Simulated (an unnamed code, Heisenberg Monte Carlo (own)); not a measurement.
# CrTe: the spin model worked by hand

Given the computed couplings of CrTe, work out by hand what they imply, and check the program's own numbers.

Method: PBEsol with U = 3.5 eV on Cr d; plane-wave spin-polarised DFT, collinear, PAW, exchange couplings from one run's states; PAW set soft_1, in the unnamed code.

Experimental background.

“Strong intrinsic room-temperature ferromagnetism in freestanding non-van der Waals ultrathin 2D crystals” (2021, pmc:8478980) reports for CrTe, NiAs-type hexagonal, by vibrating sample magnetometry (bulk CrTe grown from CrCl3 and Te): ordering temperature (Curie temperature, bulk) about 343 K.

In doubt: couplings from runs with rigid moments are approximate, which bears on exchange couplings and what follows from them.

### 1. Starting point

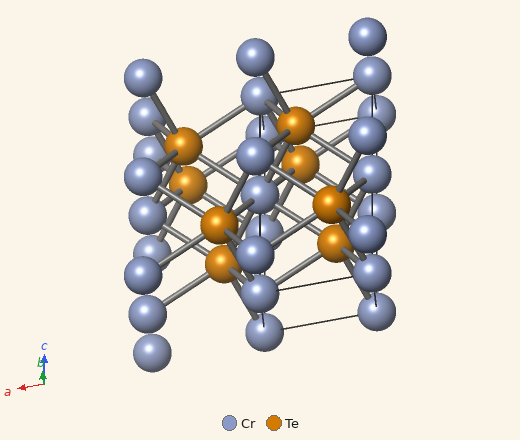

The cell as given, from a free direction (chromium light blue, tellurium orange). 2×2×1 cells are drawn. Bonds to atoms that aren't drawn are left out. Some periodic images of atoms are drawn too.

Coordinates:

```cif
data_structure
_symmetry_space_group_name_H-M 'P 1'
_symmetry_Int_Tables_number 1
_cell_length_a 3.9810
_cell_length_b 3.9810
_cell_length_c 6.2110
_cell_angle_alpha 90.000
_cell_angle_beta 90.000
_cell_angle_gamma 120.000
_cell_volume 85.25
loop_
_atom_site_label
_atom_site_type_symbol
_atom_site_fract_x
_atom_site_fract_y
_atom_site_fract_z
_atom_site_occupancy
Cr1 Cr 0.00000 0.00000 0.00000 1
Cr2 Cr 0.00000 0.00000 0.50000 1
Te3 Te 0.33333 0.66667 0.25000 1
Te4 Te 0.66667 0.33333 0.75000 1
```

### 2. What the run gave

input.yaml reads:

```yaml
crystal:
  lattice:
    - [3.981, 0.0, 0.0]
    - [-1.9905, 3.4476471325, 0.0]
    - [0.0, 0.0, 6.211]
  atoms:
    - { symbol: Cr, position: [0.0, 0.0, 0.0], spin: 3.9 }
    - { symbol: Cr, position: [0.0, 0.0, 0.5], spin: 3.9 }
    - { symbol: Te, position: [0.3333333333, 0.6666666667, 0.25] }
    - { symbol: Te, position: [0.6666666667, 0.3333333333, 0.75] }
magnetization:
  spin_polarized: true
kpoints:
  mp_grid: { grid: [8, 8, 6] }
  band_path:
    path:
      - [0.0, 0.0, 0.0]
      - [0.5, 0.0, 0.0]
      - [0.3333333333, 0.3333333333, 0.0]
      - [0.0, 0.0, 0.0]
      - [0.0, 0.0, 0.5]
      - [0.5, 0.0, 0.5]
      - [0.3333333333, 0.3333333333, 0.5]
    npoints: 11
hamiltonian:
  xc: pbesol
  hubbard:
    sites: [{ species: Cr, l: d, u_eff: 3.5, starting_ns: occupation_matrices }]
    projectors: ortho-atomic
  pseudopotentials: { kind: paw, paw: { folder: soft_1 }, xc_functional: pbe }
scf:
  occupations: { method: fermi_dirac, width: 0.05 }
  lower_state_search: "off"
output:
  write_bands: true
  eigenstates:
    nscf_kmesh: { grid: [8, 8, 6] }
    top_band: c60
    exchange_couplings: { magnetic: [{ species: Cr }] }
checkpoint:
  read: ground.run
```

The run is started by

```bash
$ dft run input.yaml --threads 4 --pin off --max-ram 8192MiB --backend cpu --events-out ev --progress --plain --runs-dir out
```

Numbers of over 12 decimals in the logs are rounded to 6 here.

Log:

```text
[...]
k-point 1 ↑: bands = [... 26 lower, 9.6905, 9.6905, 10.5006, 10.5006, 11.5604, 12.2955, 12.5779, 12.5779, ... 7 higher]
  k-point 2 ↑: bands = [... 26 lower, 9.6396, 9.6396, 10.1398, 10.1398, 11.1722, 11.3398, 13.2553, 13.2553, ... 7 higher]
  k-point 39 ↓: bands = [... 26 lower, 15.5422, 15.5422, 16.2597, 16.2597, 16.7478, 16.7478, 17.0269, 17.0269, ... 7 higher]
Occupation matrices written to <dir>
[key lines of the parts left out:]
SCF converged after 10 iterations
Magnetization: 8.0000 μB (34.0000 up, 26.0000 down)
Free energy (F): -20498.404612 eV
Fermi energy:    13.000907 eV
```

The job ended after 71 s (4 threads of AMD EPYC 9R45, shared host; peak memory 1.8 GiB).

This run about the ferromagnetic state, at constrained moments, gave the couplings below. The convention is E = −Σ J_ij e_i·e_j over ordered pairs of unit vectors, so every pair counts twice and J > 0 favours parallel moments. The Cr atoms that carry the moments see the same couplings, so one of them stands for all; s is +1 for neighbours whose moment is parallel in this state and −1 for opposed ones.

```csv
distance (Å),neighbours z,s,J (meV)
3.11,2,+1,-13.1
3.98,6,+1,3.03
5.05,12,+1,5.92
6.21,2,+1,1.17
6.90,6,+1,0.0964
7.38,12,+1,0.904
7.56,12,+1,0.512
7.96,6,+1,0.256
8.55,12,+1,0.254
9.28,6,+1,0.113
9.28,6,+1,1.65
9.32,2,+1,0.234
10.10,12,+1,0.191
```

Shells beyond 10.10 Å are left out: from this cut on the running sum stays, over the next shells, within 2.5 % of the sum out to 11.6 Å, so closeness to the program's value is partly built in; the exercise shows the formula.

### 3. The molecular field

In mean field each spin sees h = 2 J₀ m along its own direction, with J₀ = Σ z s J (the 2 comes from counting each pair twice). For classical unit spins m = coth x − 1/x with x = h/k_BT, which is x/3 for small x, so order sets in at k_BT = 2 J₀/3.

| distance (Å) | z × s × J | term (meV) | running J₀ (meV) | 2 J₀/3k_B (K) |
| --- | --- | --- | --- | --- |
| 3.11 | 2 × (+1) × (-13.1) | -26.2 | -26.2 | -203 |
| 3.98 | 6 × (+1) × (3.03) | 18.2 | -8.02 | -62.0 |
| 5.05 | 12 × (+1) × (5.92) | 71.0 | 63.0 | 488 |
| 6.21 | 2 × (+1) × (1.17) | 2.34 | 65.4 | 506 |
| 6.90 | 6 × (+1) × (0.0964) | 0.578 | 65.9 | 510 |
| 7.38 | 12 × (+1) × (0.904) | 10.8 | 76.8 | 594 |
| 7.56 | 12 × (+1) × (0.512) | 6.14 | 82.9 | 642 |
| 7.96 | 6 × (+1) × (0.256) | 1.54 | 84.5 | 653 |
| 8.55 | 12 × (+1) × (0.254) | 3.05 | 87.5 | 677 |
| 9.28 | 6 × (+1) × (0.113) | 0.678 | 88.2 | 682 |
| 9.28 | 6 × (+1) × (1.65) | 9.90 | 98.1 | 759 |
| 9.32 | 2 × (+1) × (0.234) | 0.468 | 98.6 | 763 |
| 10.10 | 12 × (+1) × (0.191) | 2.29 | 101 | 780 |

With k_B = 0.08617 meV/K: T = 2 × 100.9 / (3 × 0.08617) = 780 K. The program, summing all shells, gives 787 K.

### 4. A check against total energies

The energy of a collinear order is −Σ z s J a spin, with the signs s of that order. Summed by program over every pair out to 11.6 Å, against the free energies of self-consistent runs at a smearing of 0.05 eV (meV a magnetic atom, above «ferro ++»; q in fractions of the reciprocal vectors of the smallest cell):

| typed order | from the couplings | self-consistent | largest moment (μB) |
| --- | --- | --- | --- |
| antiferro q=(0,0,1/2) +−+− | 109 | 137 | 3.84 |
| antiferro q=(0,1/2,1/2) +−+− | 105 | 150 | 3.81 |
| antiferro q=(0,1/2,0) +−+− | 159 | 204 | 3.80 |
| antiferro +− | 113 | 280 | 3.81 |

### 5. Results

* J₀ from the table: 101 meV
* mean-field temperature by hand: 780 K
* mean-field temperature of the program: 787 K

What this shows: The table gives J₀ = 101 meV and a mean-field temperature of 780 K, 0.89 % from the program's value. Summed by distance, the neighbours at 5.05 Å support the order most, with 71.0 meV. The negative terms, 1 of 13, work against the order and lower J₀ by 26.2 meV together. The couplings miss the energies of the other orders by up to 60 %; leaving out the last 1 Å of pairs moves the sums by up to 3.16 meV. Fluctuations lower the estimate: 691 K by Tyablikov, 618 K by Monte Carlo (own code), smoothed heat-capacity peak and 695 K by its susceptibility peak, against 787 K in mean field. Possible causes of the miss against experiment: the U used is a customary value (see the range over U).

What this leaves open: The temperatures are classical; quantum spins would order higher and widen every miss. On simple test lattices, Monte Carlo cells of this size put the heat-capacity peak about 5 % under the transition. In sibling runs with other settings (the kind of rotation, the Hubbard U and strain; 1 of 12 at rigid moments) the mean-field temperature, where this order stays the lowest by its couplings, runs from 603 to 978 K; it is not, or not firmly, in 3 (U = 1.75 eV on Cr d, isotropic strain -4 % and U = 0). This exercise is set only for crystals whose listed pairs give the program's mean-field value within 4 %, so that agreement is no test of the method. Temperatures are for classical spins of fixed length. The cell is a database entry; whether it is the phase that this substance takes at low temperature was not checked, so the results belong to this structure alone. The program's own search for lower states was off in the run that this rests on. This state has no gap, for one spin at least. Whether the real crystal is a metal was not checked: correlation or a distortion that this level or cell lacks can open a gap in such compounds, and a U can create order in a metal.

Calculation against experiment:

| quantity | measured | mean field, by hand | Tyablikov | Monte Carlo (own code), smoothed heat-capacity peak | its susceptibility peak |
| --- | --- | --- | --- | --- | --- |
| ordering temperature (K) | 343 | 780 (+127.5 %) | 691 (+101.5 %) | 618 (+80.2 %) | 695 (+102.6 %) |

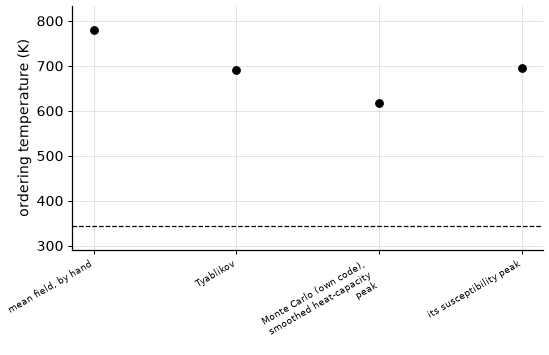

The ordering temperature by level; the dashed line is the measured value.

Measured values from pmc:8478980 (2021).

How well it matches: For the ordering temperature, of the levels listed nearest comes Monte Carlo (own code), smoothed heat-capacity peak (+80.2 %) and farthest mean field, by hand (+127.5 %). No cell relaxation is part of this session.

[Logs and program files are shortened in this print: banners, set-up blocks, solver, clock and traceback lines can be left out without a mark of their own.]

[Logs are printed without paths, hosts, clocks, repeated set-up lines and the standing remarks that a program may print on its own settings, such as how far it seeks lower states.]

[Hosts, paths, dates, database ids (printed as entryN), source tags and the programs' standing remarks are cut or masked in the printed files.]

[Where a cell is said to come from a database of computed structures, the database is the Materials Project.]
